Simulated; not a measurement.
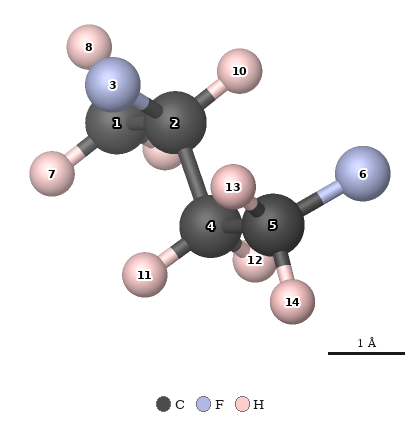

Fig. 1: The structure as given in the input (ball-and-stick view, seen at a tilt; atoms are numbered from 1 in the order of the input).

## Run report: C4H8F2, molecular dynamics (part 1 of 2)

System: C4H8F2, SMILES CC(F)CCF.
Method: RKS revPBE-d3bjatm/def2-SVP.

The geometry comes from this level: PBE0-D4/def2-TZVP. Figures and captions count atoms from 1; the log counts them from 0 in places.

### Input
```yaml
crystal:
  periodic: [false, false, false]
  atoms:
    - {symbol: C, position_ang: [-0.150301, -0.782597, -1.772358]}
    - {symbol: C, position_ang: [-0.555512, -0.131057, -0.476071]}
    - {symbol: F, position_ang: [-1.494442, -0.949847, 0.156071]}
    - {symbol: C, position_ang: [0.598009, 0.080814, 0.479963]}
    - {symbol: C, position_ang: [0.196845, 0.787499, 1.749385]}
    - {symbol: F, position_ang: [-0.209216, 2.082198, 1.460136]}
    - {symbol: H, position_ang: [0.346874, -1.737182, -1.584125]}
    - {symbol: H, position_ang: [-1.025752, -0.963327, -2.397694]}
    - {symbol: H, position_ang: [0.537035, -0.135523, -2.321815]}
    - {symbol: H, position_ang: [-1.060794, 0.821909, -0.664716]}
    - {symbol: H, position_ang: [1.026942, -0.893782, 0.738136]}
    - {symbol: H, position_ang: [1.379393, 0.659131, -0.022554]}
    - {symbol: H, position_ang: [-0.638608, 0.279413, 2.237715]}
    - {symbol: H, position_ang: [1.036629, 0.853152, 2.446626]}
basis:
  gaussian: {orbitals: def2-SVP}
hamiltonian: {xc: {name: revPBE}, dispersion: d3bjatm}
md: {timestep: 0.5 fs, n_steps: 50, ensemble: nve, temperature: 300, initial_velocities: maxwell_boltzmann, seed: 527}
```

Command:
```bash
dft run in.yaml --threads 4 --pin off --events-out ev --progress --plain --max-ram 11315MiB
```

### What the program printed
```
Functional definition: revPBE
  name "revPBE"
  cite "Zhang & Yang, Phys. Rev. Lett. 80, 890 (1998) doi:10.1103/PhysRevLett.80.890"
  cite "Perdew, Burke & Ernzerhof, Phys. Rev. Lett. 77, 3865 (1996) doi:10.1103/PhysRevLett.77.3865"
  parameter kappa = 1.245
  parameter beta = 0.06672455060314922
  exchange = pbe_x(kappa = kappa, mu = beta*pi^2/3)
  correlation = pbe_c(beta = beta)
1392 factors; their error is unknown
mean field evaluation 1: about -9692.7211 eV, gradient 6.1e1 eV
mean field evaluation 2: about -9685.0536 eV, gradient 7.9e1 eV
mean field evaluation 4: about -9701.8336 eV, gradient 5.3e0 eV
mean field evaluation 8: about -9701.8728 eV, gradient 6.7e-2 eV
mean field evaluation 16: about -9701.7941 eV, gradient 1.6e-4 eV
mean field -9701.79412566 eV, -356.5343580056 hartree, gradient 4.0e-5 eV, S^2 0.000000; 0 other end points of the search recorded, 0 dependent functions left out
the calculation of the forces begins
reference -9701.79416379 eV, -356.5343594072 hartree; 25, 25 occupied and 99, 99 virtual orbitals, 1392 factors
md step     0: t =     0.00 fs  T =   300.0 K  F+E_penalty+E_count = -9702.46618389 eV  E_kin = 0.465336 eV  conserved = -9702.00084789 eV  (28 SCF iters)
these checks for a lower state are left out or cut short: starts, cluster_reference, orbital_swaps, neighbouring_geometries, increment
1392 factors; their error is unknown
mean field -9701.79241145 eV, -356.5342950095 hartree, gradient 6.2e-6 eV, S^2 0.000000; 0 other end points of the search recorded, 0 dependent functions left out
the calculation of the forces begins
reference -9701.79244960 eV, -356.5342964115 hartree; 25, 25 occupied and 99, 99 virtual orbitals, 1392 factors
md step     1: t =     0.50 fs  T =   299.0 K  F+E_penalty+E_count = -9702.46451298 eV  E_kin = 0.463725 eV  conserved = -9702.00078835 eV  (30 SCF iters)
[... from here on the SCF iterations and repeated set-up lines of each step are left out, up to the last step ...]
md step     2: t =     1.00 fs  T =   282.4 K  F+E_penalty+E_count = -9702.43832162 eV  E_kin = 0.438028 eV  conserved = -9702.00029360 eV  (30 SCF iters)
md step     3: t =     1.50 fs  T =   254.8 K  F+E_penalty+E_count = -9702.39480471 eV  E_kin = 0.395197 eV  conserved = -9701.99960809 eV  (30 SCF iters)
md step     4: t =     2.00 fs  T =   222.6 K  F+E_penalty+E_count = -9702.34428132 eV  E_kin = 0.345294 eV  conserved = -9701.99898745 eV  (30 SCF iters)
md step     5: t =     2.50 fs  T =   191.9 K  F+E_penalty+E_count = -9702.29629110 eV  E_kin = 0.297705 eV  conserved = -9701.99858607 eV  (30 SCF iters)
md step     6: t =     3.00 fs  T =   166.8 K  F+E_penalty+E_count = -9702.25715284 eV  E_kin = 0.258733 eV  conserved = -9701.99841944 eV  (31 SCF iters)
md step     7: t =     3.50 fs  T =   149.0 K  F+E_penalty+E_count = -9702.22957784 eV  E_kin = 0.231163 eV  conserved = -9701.99841457 eV  (31 SCF iters)
md step     8: t =     4.00 fs  T =   138.7 K  F+E_penalty+E_count = -9702.21365478 eV  E_kin = 0.215161 eV  conserved = -9701.99849365 eV  (31 SCF iters)
md step     9: t =     4.50 fs  T =   135.0 K  F+E_penalty+E_count = -9702.20800256 eV  E_kin = 0.209377 eV  conserved = -9701.99862540 eV  (31 SCF iters)
md step    10: t =     5.00 fs  T =   136.4 K  F+E_penalty+E_count = -9702.21031764 eV  E_kin = 0.211498 eV  conserved = -9701.99881945 eV  (32 SCF iters)
md step    11: t =     5.50 fs  T =   140.7 K  F+E_penalty+E_count = -9702.21735728 eV  E_kin = 0.218273 eV  conserved = -9701.99908447 eV  (32 SCF iters)
md step    12: t =     6.00 fs  T =   145.4 K  F+E_penalty+E_count = -9702.22494224 eV  E_kin = 0.225556 eV  conserved = -9701.99938583 eV  (32 SCF iters)
md step    13: t =     6.50 fs  T =   147.6 K  F+E_penalty+E_count = -9702.22859116 eV  E_kin = 0.228964 eV  conserved = -9701.99962739 eV  (31 SCF iters)
md step    14: t =     7.00 fs  T =   145.3 K  F+E_penalty+E_count = -9702.22502729 eV  E_kin = 0.225352 eV  conserved = -9701.99967504 eV  (30 SCF iters)
md step    15: t =     7.50 fs  T =   138.4 K  F+E_penalty+E_count = -9702.21417032 eV  E_kin = 0.214746 eV  conserved = -9701.99942435 eV  (32 SCF iters)
md step    16: t =     8.00 fs  T =   130.0 K  F+E_penalty+E_count = -9702.20054943 eV  E_kin = 0.201650 eV  conserved = -9701.99889913 eV  (31 SCF iters)
md step    17: t =     8.50 fs  T =   125.3 K  F+E_penalty+E_count = -9702.19272295 eV  E_kin = 0.194414 eV  conserved = -9701.99830881 eV  (31 SCF iters)
md step    18: t =     9.00 fs  T =   130.2 K  F+E_penalty+E_count = -9702.19995545 eV  E_kin = 0.201971 eV  conserved = -9701.99798416 eV  (29 SCF iters)
md step    19: t =     9.50 fs  T =   147.7 K  F+E_penalty+E_count = -9702.22723916 eV  E_kin = 0.229064 eV  conserved = -9701.99817513 eV  (32 SCF iters)
md step    20: t =    10.00 fs  T =   175.9 K  F+E_penalty+E_count = -9702.27162413 eV  E_kin = 0.272766 eV  conserved = -9701.99885802 eV  (32 SCF iters)
md step    21: t =    10.50 fs  T =   208.2 K  F+E_penalty+E_count = -9702.32261555 eV  E_kin = 0.322884 eV  conserved = -9701.99973159 eV  (31 SCF iters)
md step    22: t =    11.00 fs  T =   236.1 K  F+E_penalty+E_count = -9702.36667300 eV  E_kin = 0.366260 eV  conserved = -9702.00041319 eV  (31 SCF iters)
md step    23: t =    11.50 fs  T =   252.9 K  F+E_penalty+E_count = -9702.39298547 eV  E_kin = 0.392326 eV  conserved = -9702.00065928 eV  (31 SCF iters)
md step    24: t =    12.00 fs  T =   255.8 K  F+E_penalty+E_count = -9702.39726576 eV  E_kin = 0.396809 eV  conserved = -9702.00045656 eV  (30 SCF iters)
md step    25: t =    12.50 fs  T =   246.4 K  F+E_penalty+E_count = -9702.38211316 eV  E_kin = 0.382140 eV  conserved = -9701.99997314 eV  (31 SCF iters)
md step    26: t =    13.00 fs  T =   229.0 K  F+E_penalty+E_count = -9702.35458462 eV  E_kin = 0.355146 eV  conserved = -9701.99943858 eV  (31 SCF iters)
md step    27: t =    13.50 fs  T =   208.7 K  F+E_penalty+E_count = -9702.32273879 eV  E_kin = 0.323711 eV  conserved = -9701.99902792 eV  (31 SCF iters)
md step    28: t =    14.00 fs  T =   189.6 K  F+E_penalty+E_count = -9702.29292219 eV  E_kin = 0.294122 eV  conserved = -9701.99880004 eV  (32 SCF iters)
md step    29: t =    14.50 fs  T =   174.1 K  F+E_penalty+E_count = -9702.26874793 eV  E_kin = 0.270031 eV  conserved = -9701.99871717 eV  (31 SCF iters)
md step    30: t =    15.00 fs  T =   163.0 K  F+E_penalty+E_count = -9702.25154150 eV  E_kin = 0.252829 eV  conserved = -9701.99871284 eV  (31 SCF iters)
md step    31: t =    15.50 fs  T =   156.4 K  F+E_penalty+E_count = -9702.24127497 eV  E_kin = 0.242521 eV  conserved = -9701.99875390 eV  (31 SCF iters)
md step    32: t =    16.00 fs  T =   153.6 K  F+E_penalty+E_count = -9702.23709499 eV  E_kin = 0.238243 eV  conserved = -9701.99885154 eV  (32 SCF iters)
md step    33: t =    16.50 fs  T =   153.6 K  F+E_penalty+E_count = -9702.23724160 eV  E_kin = 0.238210 eV  conserved = -9701.99903116 eV  (31 SCF iters)
md step    34: t =    17.00 fs  T =   154.4 K  F+E_penalty+E_count = -9702.23877937 eV  E_kin = 0.239491 eV  conserved = -9701.99928861 eV  (31 SCF iters)
md step    35: t =    17.50 fs  T =   153.6 K  F+E_penalty+E_count = -9702.23777000 eV  E_kin = 0.238209 eV  conserved = -9701.99956141 eV  (32 SCF iters)
md step    36: t =    18.00 fs  T =   148.6 K  F+E_penalty+E_count = -9702.23029873 eV  E_kin = 0.230567 eV  conserved = -9701.99973131 eV  (31 SCF iters)
md step    37: t =    18.50 fs  T =   138.4 K  F+E_penalty+E_count = -9702.21428758 eV  E_kin = 0.214622 eV  conserved = -9701.99966573 eV  (30 SCF iters)
md step    38: t =    19.00 fs  T =   123.9 K  F+E_penalty+E_count = -9702.19142173 eV  E_kin = 0.192123 eV  conserved = -9701.99929880 eV  (31 SCF iters)
md step    39: t =    19.50 fs  T =   109.1 K  F+E_penalty+E_count = -9702.16796877 eV  E_kin = 0.169251 eV  conserved = -9701.99871764 eV  (31 SCF iters)
md step    40: t =    20.00 fs  T =   100.0 K  F+E_penalty+E_count = -9702.15326234 eV  E_kin = 0.155081 eV  conserved = -9701.99818179 eV  (31 SCF iters)
md step    41: t =    20.50 fs  T =   101.7 K  F+E_penalty+E_count = -9702.15568882 eV  E_kin = 0.157682 eV  conserved = -9701.99800667 eV  (32 SCF iters)
md step    42: t =    21.00 fs  T =   115.8 K  F+E_penalty+E_count = -9702.17798530 eV  E_kin = 0.179635 eV  conserved = -9701.99835022 eV  (32 SCF iters)
md step    43: t =    21.50 fs  T =   139.2 K  F+E_penalty+E_count = -9702.21494571 eV  E_kin = 0.215868 eV  conserved = -9701.99907757 eV  (30 SCF iters)
md step    44: t =    22.00 fs  T =   164.8 K  F+E_penalty+E_count = -9702.25544466 eV  E_kin = 0.255602 eV  conserved = -9701.99984257 eV  (31 SCF iters)
md step    45: t =    22.50 fs  T =   185.2 K  F+E_penalty+E_count = -9702.28759939 eV  E_kin = 0.287285 eV  conserved = -9702.00031406 eV  (32 SCF iters)
md step    46: t =    23.00 fs  T =   195.6 K  F+E_penalty+E_count = -9702.30379238 eV  E_kin = 0.303438 eV  conserved = -9702.00035410 eV  (31 SCF iters)
md step    47: t =    23.50 fs  T =   195.2 K  F+E_penalty+E_count = -9702.30289665 eV  E_kin = 0.302856 eV  conserved = -9702.00004080 eV  (32 SCF iters)
md step    48: t =    24.00 fs  T =   186.8 K  F+E_penalty+E_count = -9702.28924765 eV  E_kin = 0.289672 eV  conserved = -9701.99957520 eV  (31 SCF iters)
md step    49: t =    24.50 fs  T =   174.4 K  F+E_penalty+E_count = -9702.26968679 eV  E_kin = 0.270532 eV  conserved = -9701.99915503 eV  (31 SCF iters)
these checks for a lower state are left out or cut short: starts, cluster_reference, orbital_swaps, neighbouring_geometries, increment
1392 factors; their error is unknown
mean field -9701.59714381 eV, -356.5271190565 hartree, gradient 7.4e-6 eV, S^2 0.000000; 0 other end points of the search recorded, 0 dependent functions left out
the calculation of the forces begins
reference -9701.59718267 eV, -356.5271204845 hartree; 25, 25 occupied and 99, 99 virtual orbitals, 1392 factors
1392 factors; their error is unknown
mean field evaluation 416: about -9701.6805 eV, gradient 8.9e-1 eV
mean field -9701.59714381 eV, -356.5271190565 hartree, gradient 2.5e-5 eV, S^2 0.000000; 1 other end points of the search recorded, 0 dependent functions left out
the calculation of the forces begins
reference -9701.59718267 eV, -356.5271204845 hartree; 25, 25 occupied and 99, 99 virtual orbitals, 1392 factors
md step    50: t =    25.00 fs  T =   162.3 K  F+E_penalty+E_count = -9702.25056146 eV  E_kin = 0.251676 eV  conserved = -9701.99888502 eV  (30 SCF iters)
```

The run behind this (14 atoms in its input) needed 25 s (wall time) on 4 threads of AMD EPYC 9R45. The host was shared with other jobs. The program was a development build.
